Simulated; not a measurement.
# Charge state +1 of Br_F in MgF2 (P4_2/mnm), part 2 of 2

One charge state (+1) of a substitutional impurity in MgF2 (P4_2/mnm), run in a cell of 72 host atoms with 1 F taken out and 1 Br put in.

Plane-wave PAW DFT, PBEsol; relaxation and single points of a defect supercell at fixed charge in a uniform background.

So far: Set-up; Relaxing the atoms, PBEsol.

### 3. Levels and charges at this geometry

Level of this step: plane-wave PAW DFT, PBEsol; single point of a charged defect supercell on the structure relaxed with PBEsol; PAW set soft_1.

Defect states can disperse in a cell of this size, so the energy is taken again at a 2×2×2 shifted mesh, on the relaxed structure. This run also reports how far each state near the gap is spread, and the spin density at the nuclei.

The sampling is now a 2×2×2 shifted mesh.

The input, qp1_M1.point/input.yaml:

```yaml
crystal:
  checkpoint: "../qp1_M1.relax.run"
  host: checkpoint
total_charge: 1
basis:
  ecutwfc: 420
  xc_grid: 2
hamiltonian:
  xc: pbesol
  pseudopotentials: { kind: paw, paw: { folder: soft_1 }, xc_functional: pbe }
kpoints:
  mp_grid: { grid: [2, 2, 2], shift: [0.5, 0.5, 0.5] }
magnetization:
  spin_polarized: true
  initial_magnetization: 1
  spin_locking: { lock_magnetization: hard }
scf:
  occupations: { method: fermi_dirac, width: 0.01 }
  max_iter: 100
output:
  forces: true
  eigenvalues: true
  charged_corrections:
    epsilon: [2.03, 2.03, 2.06]
    static_epsilon: [5.73, 5.73, 4.84]
    defect_position: [0.401731, 0.598269, 0.5]
  eigenstates: { localisation: true }
  populations: true
  efg: {}
  band_densities: [{ bands: [v1, v1] }, { bands: [c1, c1] }]
  write_density: true
  write_potential: true
  volumetric_format: npy
checkpoint:
  read: "../qp1_M1.relax.run"
  write: "../qp1_M1.point.run"
  compress: false
  write_wavefunctions: false
  write_every: 100000
```

Launch:

```sh
> dft run input.yaml --threads 4 --pin off --max-ram 7536MiB --backend cpu --events-out ev --progress --plain --runs-dir out
```

Numbers of over 12 decimals in the logs are rounded to 6 here.

Log:

```text
[...]
crystal.checkpoint: the structure is that of <dir>, a `relax` run, at its step 7: its result, under pbesol at a charge of 1 e; 72 atoms read, 0 with a starting moment; crystal.structure_sha256 for this input is
[...]
Crystal: 72 atoms, lattice volume = 791.292 Å³
Basis set: ecut = 420 eV, 15483 PW (Γ), exchange–correlation on 128×128×128 points (8 copies of the dense FFT grid, shifted against one another)
Bands: 360, of which v1, the nominal top of the filled ones, is band 288 counted from 1 (287 counted from 0)
Symmetry: 1 space group operations
[...]
k-points: 4 of 8 (time reversal used)
[...]
Stability of the state it starts from, as read at its close in the collinear treatment: not read negative (Ritz values of 1 − χ₀K, real part plus size of imaginary part, from 1.0 to 1.2, by its mixing steps under no symmetry); [...]
Starting moments: Σ|m| = 1 μB on 72 of 72 sites; this step starts from the density that it was given
[...]
iter 1 solved again at ethr=4.81e-8 eV; its pass at ethr=3.10e-3 eV (dr2=2.76e-4 eV) is discarded
[...]
SCF iter   5: F=-86368.144022 eV  HF=-86368.144022 eV  |F-HF|=1.83e-8  |Δ(HF+E_count)|=   2.22e-8  Δρ=1.33e-6 (↑1.32e-6 ↓1.33e-6)  dr2=3.70e-8  dr2_m=6.09e-10  M=1.000 μB ∫|m|=1.085 μB  ethr=1.74e-11  ⟨swp⟩=10.2  Hψ=17202  notcnv=0
SCF 1 converged in 5 iterations: F = -86368.144022 eV  dr2 = 3.70e-8
[...]
SCF converged after 5 iterations
Magnetization: 1.0000 μB (288.0000 up, 287.0000 down)
Absolute magnetization: 1.0756 μB (∫|ρ↑−ρ↓|, with the PAW one-centre terms)
[...]
Per-site moments (μB) at R_I (Å): [(0.000108957, 0.820329), (-8.470075694942551e-6, 0.817150), (0.000187485, 0.819148), [... 69 left out ...]
Free energy (F): -86368.144022 eV
[...]
Internal energy: -86368.144022 eV  (E = F + TS)
E sigma→0 (E₀):  -86368.144022 eV
Fermi energy:    3.158129 (↑ 6.363122, ↓ 3.158129) eV
[...]
--- Forces (eV/Å), atoms counted from 1 ---
  atom   1  Mg     0.00175027     0.00435303     0.00864239
  atom   2  Mg     0.00460962    -0.00218192    -0.00044299
  [... 6 atoms left out ...]
  atom   9  F     -0.00028453    -0.00074497    -0.00955442
  [... 5 atoms left out ...]
  atom  15  F     -0.00236376    -0.00657555     0.01300014
  [... 9 atoms left out ...]
  atom  25  Mg     0.00896248    -0.01093420     0.00071889
  [... 1 atom left out ...]
  atom  27  F     -0.00523320     0.00436119     0.00329250
  atom  28  Br     0.00105427    -0.00094616     0.00163631
  [... 19 atoms left out ...]
  atom  48  F      0.00054235     0.00065379    -0.00076747
  [... 13 atoms left out ...]
  atom  62  Mg     0.00188074     0.00245543     0.01788399
  [... 2 atoms left out ...]
  atom  65  F      0.00598576     0.00219935    -0.01073092
  [... 2 atoms left out ...]
  atom  68  Mg    -0.00192510    -0.00330336    -0.01804508
  [... 2 atoms left out ...]
  atom  71  F      0.00217163     0.00222829     0.00884391
  [... 1 atom left out ...]
  max |Σ_I F_I| component: 1.61e-6 eV/Å
--- PAW observables at the nuclei: V_zz in 10²¹ V/m², potentials from the cell's mean, atoms counted from 1 ---
  [... 16 lines on atoms farther from the defect left out ...]
  atom   9  F  V_zz =    -4.797704   η = 0.3512   by run symmetry: allowed
            electrostatic potential = -735.617923 V   contact ρ = 3115.184415 e/Å³   contact ρ_s (e/Å³): all electrons +0.059135, valence +0.125598
  [... 10 lines on atoms farther from the defect left out ...]
  atom  15  F  V_zz =    -4.802875   η = 0.3525   by run symmetry: allowed
[...]
atom  25  Mg V_zz =    -1.440211   η = 0.6870   by run symmetry: allowed
[...]
atom  27  F  V_zz =    -3.836157   η = 0.3513   by run symmetry: allowed
[...]
atom  28  Br V_zz =   +77.730556   η = 0.0994   by run symmetry: allowed
[...]
atom  48  F  V_zz =    -5.032294   η = 0.4618   by run symmetry: allowed
[...]
atom  62  Mg V_zz =    +1.060499   η = 0.8451   by run symmetry: allowed
[...]
atom  65  F  V_zz =    -4.815593   η = 0.3643   by run symmetry: allowed
[...]
atom  68  Mg V_zz =    +1.056726   η = 0.8431   by run symmetry: allowed
[...]
atom  71  F  V_zz =    -4.813820   η = 0.3623   by run symmetry: allowed
[...]
F Makov-Payne    = n/a  (the rows are of the electrons' constant alone; dft place-levels tells what screens the charge)
[...]
--- Band table (eV; the first three rows and the last of 8) ---
[...]
[... further k-points left out ...]
--- Löwdin populations: 72 sites ---
  site symbol       q [e]    m [muB]
     0     Mg      8.3426     0.0000
     1     Mg      8.3414    -0.0000
  [... 6 atoms left out ...]
     8      F      7.7517     0.0336
  [... 5 atoms left out ...]
    14      F      7.7499     0.0361
  [... 9 atoms left out ...]
    24     Mg      8.3681    -0.0017
  [... 1 atom left out ...]
    26      F      7.7535     0.0299
    27     Br      7.0227     0.7201
  [... 19 atoms left out ...]
    47      F      7.7737     0.0023
  [... 13 atoms left out ...]
    61     Mg      8.3667    -0.0017
  [... 2 atoms left out ...]
    64      F      7.7522     0.0328
  [... 2 atoms left out ...]
    67     Mg      8.3667    -0.0017
  [... 2 atoms left out ...]
    70      F      7.7540     0.0304
  [... 1 atom left out ...]
  spilling = 0.004297 (of n_electrons = 575.000000)
--- Band densities, each state counted as filled ---
  window                                       electrons  max residual (eV)  cut levels
  bands: [v1, v1]                    1.000000 + 1.000000             3.3e-4           0
  bands: [c1, c1]                    1.000000 + 1.000000             1.0e-4           0
```

Wall time 3.3 min (4 threads of Arm Neoverse V1, shared host); peak memory 5.3 GiB; 12 min of CPU time.

Reading the cycles: dr2 is the Hartree energy of the density residual (eV), the measure of convergence; HF is the Harris–Foulkes estimate of the energy, which meets the free energy F at convergence.

Under PBEsol at a 2×2×2 shifted mesh the largest force component on this structure is 0.02 eV/Å.

States next to the filling edge at the first k-point, on the run's own zero (eigenstates.tsv). The participation number counts the atoms that a state is spread over, of 72; bands count from 0.

```tsv
spin	band	energy (eV)	occupation	participation	largest share on	share
down	281	2.147	1.00	29.5	F24	0.06
down	282	2.182	1.00	22.5	F18	0.08
down	283	2.226	1.00	18.3	F39	0.11
down	284	2.371	1.00	34.6	F57	0.04
down	285	2.723	1.00	5.5	Br28	0.39
down	286	2.919	1.00	3.5	Br28	0.52
down	287	3.396	0.00	2.3	Br28	0.64
down	288	10.008	0.00	70.5	F45	0.02
down	289	11.188	0.00	56.3	F47	0.03
down	290	11.233	0.00	54.6	F63	0.03
down	291	11.365	0.00	57.9	F6	0.03
up	282	2.177	1.00	21.4	F18	0.09
up	283	2.220	1.00	18.1	F39	0.11
up	284	2.341	1.00	33.7	Br28	0.07
up	285	2.535	1.00	5.3	Br28	0.41
up	286	2.567	1.00	6.6	Br28	0.35
up	287	2.727	1.00	4.0	Br28	0.49
up	288	10.000	0.00	70.5	F45	0.02
up	289	11.182	0.00	56.4	F48	0.03
up	290	11.226	0.00	54.7	F17	0.03
up	291	11.355	0.00	58.2	F6	0.03
up	292	12.129	0.00	58.0	F51	0.03
```

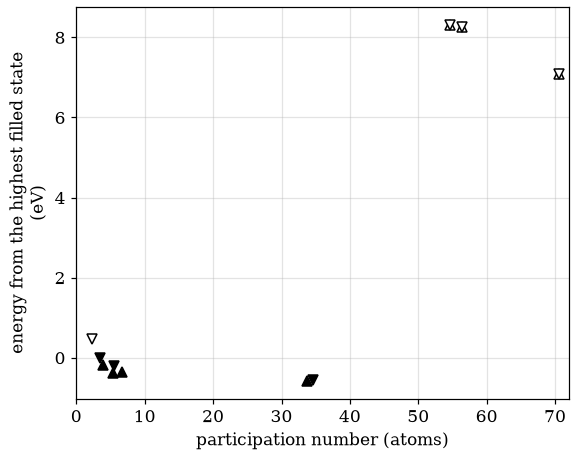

States next to the filling edge at the first k-point: energy against spread. Filled marks are occupied, open marks empty; triangles up and down are the spins.

Under PBEsol at the first k-point of a 2×2×2 shifted mesh, the highest filled state is spin down, spread over 3 of 72 atoms, and the lowest empty one, 0.48 eV above it, is spin down, spread over 2 of 72 atoms.

Löwdin populations of the atoms near the centre, and their excess over far atoms of the same element, which can also hold differences between inequivalent host sites (the log counts sites from 0):

```tsv
atom	distance from the centre (Å)	electrons	excess
Br28	0.11	7.023	-
Mg68	2.38	8.367	0.025
Mg62	2.38	8.367	0.025
Mg25	2.48	8.368	0.026
F48	2.67	7.774	0.000
F65	2.84	7.752	-0.022
F15	2.84	7.750	-0.024
F71	2.85	7.754	-0.020
```

The largest moments in the atoms' spheres: Br28 0.46, F15 0.04, F9 0.03, F65 0.03, F71 0.03, F27 0.03 μB.

Contact couplings A = (2/3) μ0 ge μB gN μN ρs / (2S h), for each element's most abundant magnetic isotope:

```tsv
atom	isotope	distance from the centre (Å)	contact spin density (e/Å³)	A (MHz)
F15	19F	2.84	0.0650	40.5
Br28	79Br	0.11	-0.235	-39.1
F9	19F	2.85	0.0591	36.9
F65	19F	2.84	0.0590	36.8
F71	19F	2.85	0.0536	33.4
F27	19F	2.90	0.0321	20.0
F33	19F	2.91	0.0287	17.9
F35	19F	2.92	0.0246	15.4
F29	19F	2.93	0.0218	13.6
F12	19F	3.25	0.0163	10.2
```

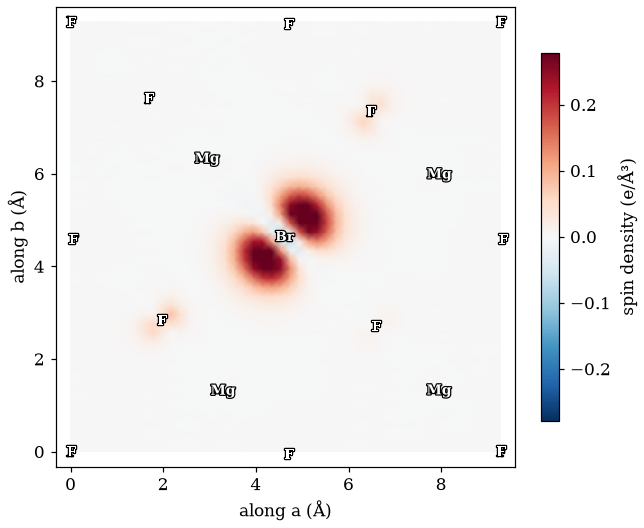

Spin density in the ab plane at fractional z = 0.500, through the centre, with atoms of Mg and F and Br within 0.45 Å of it.

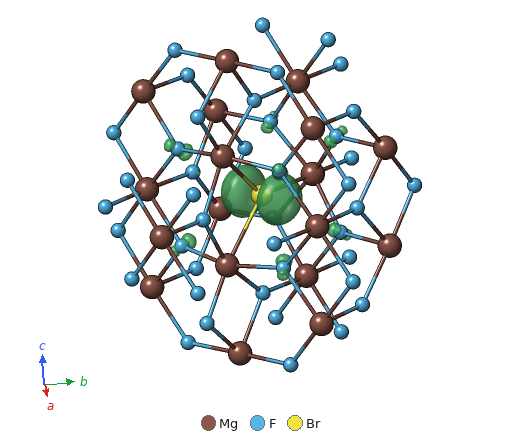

Surface of spin density = 0.072 e/Å³, which holds about 50 % of the integral of its size. Atoms within 5.5 Å of the centre are drawn.

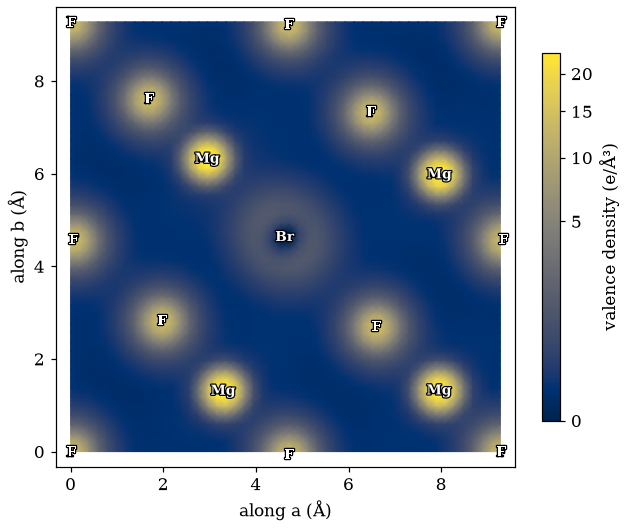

Valence density in the ab plane at fractional z = 0.500, through the centre, with atoms of Mg and F and Br within 0.45 Å of it. It is the smooth field of the valence electrons, not physical close to the nuclei. The colour scale is stretched toward low values.

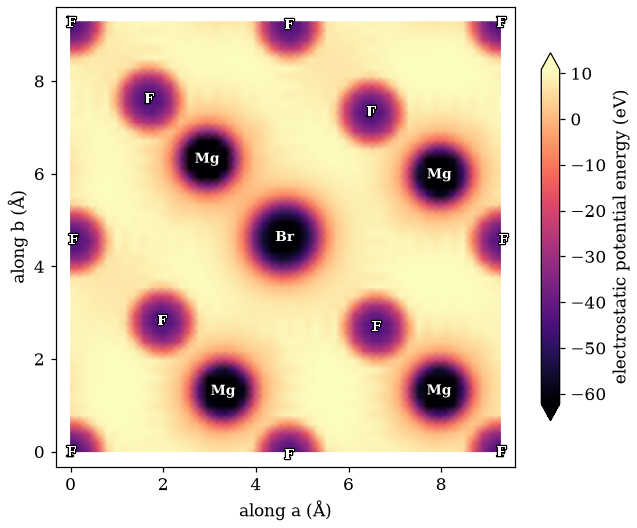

Electrostatic potential energy in the ab plane at fractional z = 0.500, through the centre, with atoms of Mg and F and Br within 0.45 Å of it. With pseudopotentials it is smooth inside the atoms' cores, unlike the true potential.

From the caveats of place-levels on the PBEsol run of this state at a 2×2×2 shifted mesh, each cut to its opening words:

- charge +1 (1 μB): its displacements don't fall off away from the defect: farther atoms stand 0.079 Å off the host's places
- charge +1 (1 μB): flagged: stability check not made

### 4. Outcome

| Property | Result |
| --- | --- |
| charge | +1 |
| total moment | 1.00 μB, locked in the input |
| energy gained in the first finished relaxation of this state as set up | 6.01 eV, from the randomly displaced start |
| largest displacement from the ideal sites | 0.49 Å |
| neighbours of Br28 | Mg 2.37, Mg 2.45, Mg 2.45, F 2.78, F 2.84, F 2.84, F 2.84, F 2.84, F 2.88, F 2.89 Å |
| correction by place-levels, image charge and alignment (PBEsol) | 0.61 eV |
| move of Br28 off its site | 0.11 Å |
| highest filled state at the first k-point | spin down, spread over 3 of 72 atoms |
| lowest empty state at the first k-point | 0.48 eV above it, spin down, spread over 2 of 72 atoms |
| largest moment in an atom's sphere | 0.46 μB on Br28 |
| largest contact hyperfine coupling | 41 MHz (19F, F15) |

**Reading.** At charge +1 the cell relaxes by 6.01 eV from its start (a figure that depends in part on that start) in its first finished relaxation; after the last one (PBEsol) atoms stand up to 0.49 Å from the ideal sites; at the first k-point the highest filled state is spread over 3 of 72 atoms and the lowest empty one lies 0.48 eV above it. place-levels (PBEsol) holds charge +1 at 1 μB, and puts (+1/0) at 0.94 eV above the valence top, with a gap of 6.89 eV. The energy fell by 6.009 eV from the randomly displaced start; against the sites as typed, Mg25 ends farthest off, by 0.49 Å, once the mean shift is taken out. Against a neutral run at the same places, place-levels reads the difference in charge as narrow (1.14 Å where it is widest against the cell, wide from 1.61 Å); the carrier so read can be that of either run. Keep in mind: PBEsol makes the gap too small and tends to spread out bound carriers.

[Logs are printed without paths, hosts, clocks, repeated set-up lines and the standing remarks that a program may print on its own settings, such as how far it seeks lower states.]

[Hosts, paths, dates, database ids (printed as entryN), source tags and the programs' standing remarks are cut or masked in the printed files.]

[A defect's name tells the site on which it was built; relaxed atoms can leave that site.]

[For some hosts the program warned that the k-mesh of the response run may be too coarse for force constants and the static dielectric constant; such warnings are not shown here.]
